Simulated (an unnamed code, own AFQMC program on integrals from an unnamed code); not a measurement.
**WN₃H₅O (singlet): AFQMC on the coupled-cluster ladder, def2-SVP**

How near does AFQMC come to the top of the ladder for WN₃H₅O (singlet)?

Method: def2-SVP, frozen cores; program: unnamed code, Gaussian basis, and an in-house AFQMC program on its integrals; all values are calculated.

Plan: PBE (unrestricted); CCSD(T) on RHF; CCSD(T) on RHF; r2SCAN (unrestricted); PBE0 (unrestricted); B3LYP (unrestricted); CCSD(T) on RHF; PBE (unrestricted); r2SCAN (unrestricted); PBE0 (unrestricted); wB97M-V (unrestricted); B3LYP (unrestricted); wB97M-V (unrestricted); B2PLYP (unrestricted); B2PLYP (unrestricted); Phaseless AFQMC, CISD trial on RHF; UHF.

1 further run of the same task is left out (it didn't finish). Runs told in other sessions of the task aren't counted.

## 1. The system

The geometry is a PBE0/def2-SVP stationary point (not a proven minimum). No spin-orbit coupling is included. Elements past krypton take def2 core potentials.

10 atoms, charge 0, spin multiplicity 1.

Atoms are counted from 1 here; the program's logs count them from 0.

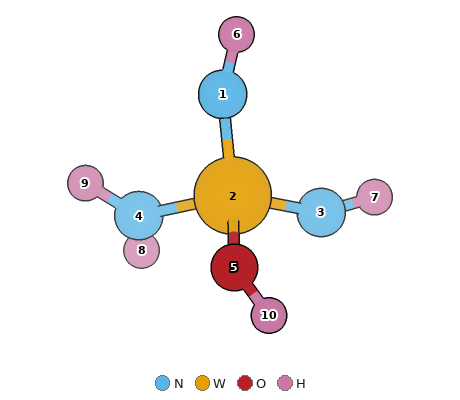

The geometry (nitrogen blue, tungsten amber, oxygen red, hydrogen pink); atoms are numbered from 1 in the order of the file.

## 2. PBE (unrestricted)

File in.yaml:

```yaml
crystal:
  periodic: [false, false, false]
  atoms:
    - {symbol: N, position_ang: [-1.334349, 0.316821, -1.245276]}
    - {symbol: W, position_ang: [0.048617, 0.184800, -0.175845]}
    - {symbol: N, position_ang: [1.247954, -0.986103, -0.700055]}
    - {symbol: N, position_ang: [-0.635687, -0.454789, 1.537631]}
    - {symbol: O, position_ang: [0.867364, 1.911169, -0.046217]}
    - {symbol: H, position_ang: [-1.933036, 0.157996, -2.047597]}
    - {symbol: H, position_ang: [1.650069, -1.694776, -1.304874]}
    - {symbol: H, position_ang: [-0.132185, -1.094444, 2.143931]}
    - {symbol: H, position_ang: [-1.601258, -0.358364, 1.835354]}
    - {symbol: H, position_ang: [1.822510, 2.017670, 0.002947]}
basis:
  gaussian: {orbitals: def2-SVP}
magnetization: {spin_polarized: true, initial_magnetization: 0}
hamiltonian: {xc: {name: PBE}}
output: {orbitals: {seedname: orbitals}}
```

On the command line:

```sh
$ dft run in.yaml --threads 1 --pin off --events-out ev --progress --plain --max-ram 8192MiB --backend cpu
```

Log:

```text
Functional definition: PBE
  name "PBE"
  cite "Perdew, Burke & Ernzerhof, Phys. Rev. Lett. 77, 3865 (1996) doi:10.1103/PhysRevLett.77.3865"
  parent pbe
  parameter kappa = 0.804
  parameter beta = 0.06672455060314922
  exchange = pbe_x(kappa = kappa, mu = beta*pi^2/3)
  correlation = pbe_c(beta = beta)
1256 factors; their error is unknown
mean field evaluation 1: about -8386.2062 eV, gradient 8.8e1 eV
mean field evaluation 2: about -8196.7665 eV, gradient 2.0e2 eV
mean field evaluation 4: about -8414.5319 eV, gradient 2.2e1 eV
mean field evaluation 8: about -8416.4088 eV, gradient 1.0e0 eV
mean field evaluation 16: about -8416.3512 eV, gradient 1.0e-3 eV
mean field -8416.35116988 eV, -309.2952006853 hartree, gradient 1.2e-5 eV, S^2 0.000000; 0 other end points of the search recorded, 0 dependent functions left out
reference -8416.35124039 eV, -309.2952032765 hartree; 24, 24 occupied and 89, 89 virtual orbitals, 1256 factors
Total energy: -8416.35124039 eV, -309.2952032765 hartree
```

It took 4.8 s on 1 thread of AMD EPYC 7R13 (Zen 3), shared host; peak memory 0.73 GiB.

From the report: ⟨S²⟩ of the determinant 0.000 (pure singlet: 0.00).

## 3. CCSD(T) on RHF

Changes to in.yaml since step 2:

```diff
@@ -15,4 +15,3 @@
   gaussian: {orbitals: def2-SVP}
-magnetization: {spin_polarized: true, initial_magnetization: 0}
-hamiltonian: {xc: {name: PBE}}
-output: {orbitals: {seedname: orbitals}}
+magnetization: {spin_polarized: false}
+correlation: {method: ccsd_t, electrons: outside_noble_gas, hamiltonian_folder: ham}
```

On the command line:

```sh
$ dft run in.yaml --threads 1 --pin off --events-out ev --progress --plain --max-ram 24576MiB --backend cuda --devices 0, --max-vram 18GiB
```

Log (excerpt; [...] marks lines left out):

```text
Functional definition: HF
  name "HF"
  cite "Fock, Z. Phys. 61, 126 (1930) doi:10.1007/BF01340294"
  parent pbe
[...]
1135 factors; integrals over basis functions are off by at most 1.2e-3 eV
[...]
mean field -8364.04035515 eV, -307.3728137017 hartree, gradient 1.6e-6 eV, S^2 0.000000; 0 other end points of the search recorded, 0 dependent functions left out
8 core orbitals not correlated: weight in the atoms' cores, before any rotation towards them, 0.991 or more for the frozen orbitals, at most 0.005 for the correlated occupied ones
reference -8364.04035515 eV, -307.3728137017 hartree; 16, 16 occupied and 89, 89 virtual orbitals, 1135 factors
second order -25.84033084 eV of doubles, -0.00000000 eV of singles
cycle   1  -23.94702228 eV  change     1.9e0 eV  update   2.3e-1
[...]
cycle  10  -25.36384893 eV  change    5.0e-6 eV  update   2.8e-5
perturbative correction -1.18298633 eV, -0.0434739456 hartree
Total energy: -8390.58719041 eV, -308.3483919032 hartree
```

Wall time 6.5 s (1 × NVIDIA H100 80GB HBM3 with 1 thread of AMD EPYC 7R13 (Zen 3), shared host); peak host memory 0.8 GiB.

From the report: correlation -26.5468 eV; T1 0.023; largest double amplitude 0.05.

This run also writes the integrals to the folder ham.

## 4. CCSD(T) on RHF

Changes to in.yaml since step 3:

```diff
@@ -14,4 +14,4 @@
 basis:
-  gaussian: {orbitals: def2-SVP}
+  gaussian: {orbitals: def2-TZVPP}
 magnetization: {spin_polarized: false}
-correlation: {method: ccsd_t, electrons: outside_noble_gas, hamiltonian_folder: ham}
+correlation: {method: ccsd_t, electrons: outside_noble_gas}
```

The command is unchanged.

Log (excerpt; [...] marks lines left out):

```text
Functional definition: HF
  name "HF"
  cite "Fock, Z. Phys. 61, 126 (1930) doi:10.1007/BF01340294"
  parent pbe
[...]
1559 factors; integrals over basis functions are off by at most 1.1e-3 eV
[...]
mean field -8373.13574209 eV, -307.7070630065 hartree, gradient 3.5e-6 eV, S^2 0.000000; 0 other end points of the search recorded, 0 dependent functions left out
8 core orbitals not correlated: weight in the atoms' cores, before any rotation towards them, 0.990 or more for the frozen orbitals, at most 0.005 for the correlated occupied ones
reference -8373.13574209 eV, -307.7070630065 hartree; 16, 16 occupied and 226, 226 virtual orbitals, 1559 factors
second order -31.48809353 eV of doubles, -0.00000000 eV of singles
cycle   1  -29.08924245 eV  change     2.4e0 eV  update   2.3e-1
[...]
cycle  10  -30.61113383 eV  change   -3.0e-5 eV  update   3.0e-5
perturbative correction -1.75394634 eV, -0.0644563393 hartree
Total energy: -8405.50082226 eV, -308.8964577651 hartree
```

It took 7 s on 1 × NVIDIA H100 80GB HBM3 with 1 thread of AMD EPYC 7R13 (Zen 3), shared host; peak host memory 0.82 GiB.

From the report: correlation -32.3651 eV; T1 0.021; largest double amplitude 0.05.

## 5. r2SCAN (unrestricted)

Changes to in.yaml since step 4:

```diff
@@ -14,4 +14,4 @@
 basis:
-  gaussian: {orbitals: def2-TZVPP}
-magnetization: {spin_polarized: false}
-correlation: {method: ccsd_t, electrons: outside_noble_gas}
+  gaussian: {orbitals: def2-SVP}
+magnetization: {spin_polarized: true, initial_magnetization: 0}
+hamiltonian: {xc: {name: r2SCAN}}
```

On the command line:

```sh
$ dft run in.yaml --threads 1 --pin off --events-out ev --progress --plain --max-ram 8192MiB --backend cpu
```

Log:

```text
Functional definition: r2SCAN
  name "r2SCAN"
  cite "Furness, Kaplan, Ning, Perdew & Sun, J. Phys. Chem. Lett. 11, 8208 (2020) doi:10.1021/acs.jpclett.0c02405"
  cite "Furness, Kaplan, Ning, Perdew & Sun, J. Phys. Chem. Lett. 11, 9248 (2020) doi:10.1021/acs.jpclett.0c03077"
  parent r2scan
  parameter k0 = 0.174
  parameter k1 = 0.065
  parameter a1 = 4.9479
  exchange = r2scan_x(k0 = k0, k1 = k1, a1 = a1)
  correlation = r2scan_c
1256 factors; their error is unknown
mean field evaluation 1: about -8394.3642 eV, gradient 8.1e1 eV
mean field evaluation 2: about -8238.9088 eV, gradient 1.9e2 eV
mean field evaluation 4: about -8418.9717 eV, gradient 1.6e1 eV
mean field evaluation 8: about -8419.9487 eV, gradient 5.2e-1 eV
mean field evaluation 16: about -8419.8963 eV, gradient 1.5e-3 eV
mean field -8419.89633387 eV, -309.4254830589 hartree, gradient 1.3e-5 eV, S^2 0.000000; 0 other end points of the search recorded, 0 dependent functions left out
reference -8419.89636926 eV, -309.4254843597 hartree; 24, 24 occupied and 89, 89 virtual orbitals, 1256 factors
Total energy: -8419.89636926 eV, -309.4254843597 hartree
```

It took 10 s on 1 thread of AMD EPYC 7R13 (Zen 3), shared host; peak memory 0.73 GiB.

From the report: ⟨S²⟩ of the determinant 0.000 (pure singlet: 0.00).

## 6. PBE0 (unrestricted)

Changes to in.yaml since step 5:

```diff
@@ -16,2 +16,3 @@
 magnetization: {spin_polarized: true, initial_magnetization: 0}
-hamiltonian: {xc: {name: r2SCAN}}
+hamiltonian: {xc: {name: PBE0}}
+output: {orbitals: {seedname: orbitals}}
```

Same command.

Log:

```text
Functional definition: PBE0
  name "PBE0"
  cite "Adamo & Barone, J. Chem. Phys. 110, 6158 (1999) doi:10.1063/1.478522"
  cite "Perdew, Burke & Ernzerhof, Phys. Rev. Lett. 77, 3865 (1996) doi:10.1103/PhysRevLett.77.3865"
  parent pbe
  parameter a = 0.25
  parameter kappa = 0.804
  parameter beta = 0.06672455060314922
  exchange = (1 - a)*pbe_x(kappa = kappa, mu = beta*pi^2/3) + a*exact_x
  correlation = pbe_c(beta = beta)
1135 factors; integrals over basis functions are off by at most 1.2e-3 eV
mean field evaluation 1: about -8393.1842 eV, gradient 7.4e1 eV
mean field evaluation 2: about -8295.7534 eV, gradient 1.6e2 eV
mean field evaluation 4: about -8413.7794 eV, gradient 1.0e1 eV
mean field evaluation 8: about -8414.4236 eV, gradient 9.0e-1 eV
mean field evaluation 16: about -8414.4275 eV, gradient 8.1e-4 eV
mean field -8414.42746908 eV, -309.2245059848 hartree, gradient 5.2e-5 eV, S^2 0.000000; 0 other end points of the search recorded, 0 dependent functions left out
reference -8414.42752232 eV, -309.2245079415 hartree; 24, 24 occupied and 89, 89 virtual orbitals, 1135 factors
Total energy: -8414.42752232 eV, -309.2245079415 hartree
```

It took 7 s on 1 thread of AMD EPYC 7R13 (Zen 3), shared host; peak memory 0.73 GiB.

From the report: ⟨S²⟩ of the determinant 0.000 (pure singlet: 0.00).

## 7. B3LYP (unrestricted)

Changes to in.yaml since step 6:

```diff
@@ -16,3 +16,2 @@
 magnetization: {spin_polarized: true, initial_magnetization: 0}
-hamiltonian: {xc: {name: PBE0}}
-output: {orbitals: {seedname: orbitals}}
+hamiltonian: {xc: {name: B3LYP}}
```

Same command.

Log (excerpt; [...] marks lines left out):

```text
Functional definition: B3LYP
  name "B3LYP"
  cite "Stephens, Devlin, Chabalowski & Frisch, J. Phys. Chem. 98, 11623 (1994) doi:10.1021/j100096a001"
  cite "Becke, Phys. Rev. A 38, 3098 (1988) doi:10.1103/PhysRevA.38.3098"
  cite "Lee, Yang & Parr, Phys. Rev. B 37, 785 (1988) doi:10.1103/PhysRevB.37.785"
  cite "Vosko, Wilk & Nusair, Can. J. Phys. 58, 1200 (1980) doi:10.1139/p80-159"
[...]
1135 factors; integrals over basis functions are off by at most 1.2e-3 eV
[...]
mean field -8422.79600348 eV, -309.5320439518 hartree, gradient 5.7e-5 eV, S^2 0.000000; 0 other end points of the search recorded, 0 dependent functions left out
reference -8422.79632328 eV, -309.5320557040 hartree; 24, 24 occupied and 89, 89 virtual orbitals, 1135 factors
Total energy: -8422.79632328 eV, -309.5320557040 hartree
```

Run time: 6.5 s. Hardware: 1 thread of AMD EPYC 7R13 (Zen 3), shared host; peak memory 0.73 GiB.

From the report: ⟨S²⟩ of the determinant 0.000 (pure singlet: 0.00).

## 8. CCSD(T) on RHF

Changes to in.yaml since step 7:

```diff
@@ -14,4 +14,4 @@
 basis:
-  gaussian: {orbitals: def2-SVP}
-magnetization: {spin_polarized: true, initial_magnetization: 0}
-hamiltonian: {xc: {name: B3LYP}}
+  gaussian: {orbitals: "def2-QZVPP.json"}
+magnetization: {spin_polarized: false}
+correlation: {method: ccsd_t, electrons: outside_noble_gas}
```

On the command line:

```sh
$ dft run in.yaml --threads 1 --pin off --events-out ev --progress --plain --max-ram 24576MiB --backend cuda --devices 0, --max-vram 18GiB
```

Log (excerpt; [...] marks lines left out):

```text
Functional definition: HF
  name "HF"
  cite "Fock, Z. Phys. 61, 126 (1930) doi:10.1007/BF01340294"
  parent pbe
[...]
2805 factors; integrals over basis functions are off by at most 1.1e-3 eV
[...]
mean field -8373.48058391 eV, -307.7197357098 hartree, gradient 2.1e-6 eV, S^2 0.000000; 0 other end points of the search recorded, 0 dependent functions left out
8 core orbitals not correlated: weight in the atoms' cores, before any rotation towards them, 0.990 or more for the frozen orbitals, at most 0.005 for the correlated occupied ones
reference -8373.48058391 eV, -307.7197357098 hartree; 16, 16 occupied and 435, 435 virtual orbitals, 2805 factors
second order -33.52557723 eV of doubles, -0.00000000 eV of singles
cycle   1  -30.74338301 eV  change     2.8e0 eV  update   2.3e-1
[...]
cycle  10  -32.31105958 eV  change   -4.0e-5 eV  update   3.0e-5
perturbative correction -1.91802723 eV, -0.0704862006 hartree
Total energy: -8407.70967073 eV, -308.9776314489 hartree
```

It took 24 s on 1 × NVIDIA H100 80GB HBM3 with 1 thread of AMD EPYC 7R13 (Zen 3), shared host; peak host memory 2.3 GiB.

From the report: correlation -34.2291 eV; T1 0.021; largest double amplitude 0.02.

## 9. PBE (unrestricted)

Changes to in.yaml since step 8:

```diff
@@ -14,4 +14,5 @@
 basis:
-  gaussian: {orbitals: "def2-QZVPP.json"}
-magnetization: {spin_polarized: false}
-correlation: {method: ccsd_t, electrons: outside_noble_gas}
+  gaussian: {orbitals: def2-TZVP}
+magnetization: {spin_polarized: true, initial_magnetization: 0}
+hamiltonian: {xc: {name: PBE}}
+output: {orbitals: {seedname: orbitals}}
```

Launched as before.

Log:

```text
Functional definition: PBE
  name "PBE"
  cite "Perdew, Burke & Ernzerhof, Phys. Rev. Lett. 77, 3865 (1996) doi:10.1103/PhysRevLett.77.3865"
  parent pbe
  parameter kappa = 0.804
  parameter beta = 0.06672455060314922
  exchange = pbe_x(kappa = kappa, mu = beta*pi^2/3)
  correlation = pbe_c(beta = beta)
1160 factors; their error is unknown
mean field evaluation 1: about -8388.5371 eV, gradient 1.0e2 eV
mean field evaluation 2: about -8168.0827 eV, gradient 2.3e2 eV
mean field evaluation 4: about -8417.5388 eV, gradient 4.3e1 eV
mean field evaluation 8: about -8424.7102 eV, gradient 1.3e0 eV
mean field evaluation 16: about -8424.6974 eV, gradient 4.3e-3 eV
mean field -8424.69740975 eV, -309.6019193435 hartree, gradient 1.6e-5 eV, S^2 0.000000; 0 other end points of the search recorded, 0 dependent functions left out
reference -8424.69745158 eV, -309.6019208804 hartree; 24, 24 occupied and 170, 170 virtual orbitals, 1160 factors
Total energy: -8424.69745158 eV, -309.6019208804 hartree
```

Run time: 4.4 s. Hardware: 1 × NVIDIA H100 80GB HBM3 with 1 thread of AMD EPYC 7R13 (Zen 3), shared host; peak host memory 0.83 GiB.

From the report: ⟨S²⟩ of the determinant 0.000 (pure singlet: 0.00).

## 10. r2SCAN (unrestricted)

Changes to in.yaml since step 9:

```diff
@@ -16,3 +16,2 @@
 magnetization: {spin_polarized: true, initial_magnetization: 0}
-hamiltonian: {xc: {name: PBE}}
-output: {orbitals: {seedname: orbitals}}
+hamiltonian: {xc: {name: r2SCAN}}
```

The command is unchanged.

Log:

```text
Functional definition: r2SCAN
  name "r2SCAN"
  cite "Furness, Kaplan, Ning, Perdew & Sun, J. Phys. Chem. Lett. 11, 8208 (2020) doi:10.1021/acs.jpclett.0c02405"
  cite "Furness, Kaplan, Ning, Perdew & Sun, J. Phys. Chem. Lett. 11, 9248 (2020) doi:10.1021/acs.jpclett.0c03077"
  parent r2scan
  parameter k0 = 0.174
  parameter k1 = 0.065
  parameter a1 = 4.9479
  exchange = r2scan_x(k0 = k0, k1 = k1, a1 = a1)
  correlation = r2scan_c
1160 factors; their error is unknown
mean field evaluation 1: about -8397.9223 eV, gradient 9.3e1 eV
mean field evaluation 2: about -8216.3528 eV, gradient 2.1e2 eV
mean field evaluation 4: about -8424.8341 eV, gradient 3.0e1 eV
mean field evaluation 8: about -8428.4052 eV, gradient 8.4e-1 eV
mean field evaluation 16: about -8428.3951 eV, gradient 5.0e-4 eV
mean field -8428.39511422 eV, -309.7378074762 hartree, gradient 6.5e-5 eV, S^2 0.000000; 0 other end points of the search recorded, 0 dependent functions left out
reference -8428.39512767 eV, -309.7378079706 hartree; 24, 24 occupied and 170, 170 virtual orbitals, 1160 factors
Total energy: -8428.39512767 eV, -309.7378079706 hartree
```

Run time: 4.8 s. Hardware: 1 × NVIDIA H100 80GB HBM3 with 1 thread of AMD EPYC 7R13 (Zen 3), shared host; peak host memory 0.9 GiB.

From the report: ⟨S²⟩ of the determinant 0.000 (pure singlet: 0.00).

## 11. PBE0 (unrestricted)

Changes to in.yaml since step 10:

```diff
@@ -16,2 +16,3 @@
 magnetization: {spin_polarized: true, initial_magnetization: 0}
-hamiltonian: {xc: {name: r2SCAN}}
+hamiltonian: {xc: {name: PBE0}}
+output: {orbitals: {seedname: orbitals}}
```

Launched as before.

Log:

```text
Functional definition: PBE0
  name "PBE0"
  cite "Adamo & Barone, J. Chem. Phys. 110, 6158 (1999) doi:10.1063/1.478522"
  cite "Perdew, Burke & Ernzerhof, Phys. Rev. Lett. 77, 3865 (1996) doi:10.1103/PhysRevLett.77.3865"
  parent pbe
  parameter a = 0.25
  parameter kappa = 0.804
  parameter beta = 0.06672455060314922
  exchange = (1 - a)*pbe_x(kappa = kappa, mu = beta*pi^2/3) + a*exact_x
  correlation = pbe_c(beta = beta)
1236 factors; their error is unknown
mean field evaluation 1: about -8398.1421 eV, gradient 8.4e1 eV
mean field evaluation 2: about -8283.1097 eV, gradient 1.8e2 eV
mean field evaluation 4: about -8421.7600 eV, gradient 1.6e1 eV
mean field evaluation 8: about -8422.7739 eV, gradient 2.2e-1 eV
mean field evaluation 16: about -8422.7957 eV, gradient 5.9e-4 eV
mean field -8422.79574215 eV, -309.5320343481 hartree, gradient 2.2e-5 eV, S^2 0.000000; 0 other end points of the search recorded, 0 dependent functions left out
reference -8422.79577324 eV, -309.5320354906 hartree; 24, 24 occupied and 170, 170 virtual orbitals, 1236 factors
Total energy: -8422.79577324 eV, -309.5320354906 hartree
```

Run time: 3.3 s. Hardware: 1 × NVIDIA H100 80GB HBM3 with 1 thread of AMD EPYC 7R13 (Zen 3), shared host; peak host memory 0.84 GiB.

From the report: ⟨S²⟩ of the determinant 0.000 (pure singlet: 0.00).

## 12. wB97M-V (unrestricted)

Changes to in.yaml since step 11:

```diff
@@ -14,5 +14,5 @@
 basis:
-  gaussian: {orbitals: def2-TZVP}
+  gaussian: {orbitals: def2-SVP}
 magnetization: {spin_polarized: true, initial_magnetization: 0}
-hamiltonian: {xc: {name: PBE0}}
+hamiltonian: {xc: {name: wB97M-V}}
 output: {orbitals: {seedname: orbitals}}
```

On the command line:

```sh
$ dft run in.yaml --threads 1 --pin off --events-out ev --progress --plain --max-ram 8192MiB --backend cpu
```

Log (excerpt; [...] marks lines left out):

```text
Functional definition: wB97M-V
  name "wB97M-V"
  cite "Mardirossian & Head-Gordon, J. Chem. Phys. 144, 214110 (2016) doi:10.1063/1.4952647"
  cite "Becke, J. Chem. Phys. 107, 8554 (1997) doi:10.1063/1.475007"
  cite "Vydrov & Van Voorhis, J. Chem. Phys. 133, 244103 (2010) doi:10.1063/1.3521275"
  # Of w^i u^j: cxij and so on, Table III.
[...]
  gx(w, u) = 1 - cx + cx01*u + cx10*w
  gss(w, u) = css00 + css04*u^4 + css10*w + css20*w^2 + css43*w^4*u^3
  gos(w, u) = cos00 + cos10*w + (cos20 + cos21*u)*w^2 + (cos60 + cos61*u)*w^6
[...]
      + integral(e_c_pw_mod_opposite_spin*gos(b97_w_opposite, b97_u_opposite)) + vv10(b, c)
1135 factors; integrals over basis functions are off by at most 1.2e-3 eV
286 factors; integrals over basis functions are off by at most 3.1e-5 eV
[...]
mean field -8416.90876927 eV, -309.3156920851 hartree, gradient 2.5e-5 eV, S^2 0.000000; 0 other end points of the search recorded, 0 dependent functions left out
reference -8416.90885193 eV, -309.3156951227 hartree; 24, 24 occupied and 89, 89 virtual orbitals, 1135 factors
Total energy: -8416.90885193 eV, -309.3156951227 hartree
```

It took 25 s on 1 thread of AMD EPYC 7R13 (Zen 3), shared host; peak memory 0.73 GiB.

From the report: ⟨S²⟩ of the determinant 0.000 (pure singlet: 0.00).

## 13. B3LYP (unrestricted)

Changes to in.yaml since step 12:

```diff
@@ -14,5 +14,4 @@
 basis:
-  gaussian: {orbitals: def2-SVP}
+  gaussian: {orbitals: def2-TZVP}
 magnetization: {spin_polarized: true, initial_magnetization: 0}
-hamiltonian: {xc: {name: wB97M-V}}
-output: {orbitals: {seedname: orbitals}}
+hamiltonian: {xc: {name: B3LYP}}
```

On the command line:

```sh
$ dft run in.yaml --threads 1 --pin off --events-out ev --progress --plain --max-ram 24576MiB --backend cuda --devices 0, --max-vram 18GiB
```

Log (excerpt; [...] marks lines left out):

```text
Functional definition: B3LYP
  name "B3LYP"
  cite "Stephens, Devlin, Chabalowski & Frisch, J. Phys. Chem. 98, 11623 (1994) doi:10.1021/j100096a001"
  cite "Becke, Phys. Rev. A 38, 3098 (1988) doi:10.1103/PhysRevA.38.3098"
  cite "Lee, Yang & Parr, Phys. Rev. B 37, 785 (1988) doi:10.1103/PhysRevB.37.785"
  cite "Vosko, Wilk & Nusair, Can. J. Phys. 58, 1200 (1980) doi:10.1139/p80-159"
[...]
1229 factors; their error is unknown
[...]
mean field -8431.30956791 eV, -309.8449116737 hartree, gradient 3.2e-5 eV, S^2 0.000000; 0 other end points of the search recorded, 0 dependent functions left out
reference -8431.30983448 eV, -309.8449214701 hartree; 24, 24 occupied and 170, 170 virtual orbitals, 1229 factors
Total energy: -8431.30983448 eV, -309.8449214701 hartree
```

Run time: 4.3 s. Hardware: 1 × NVIDIA H100 80GB HBM3 with 1 thread of AMD EPYC 7R13 (Zen 3), shared host; peak host memory 0.84 GiB.

From the report: ⟨S²⟩ of the determinant 0.000 (pure singlet: 0.00).

(Continued in part 2 of 2.)
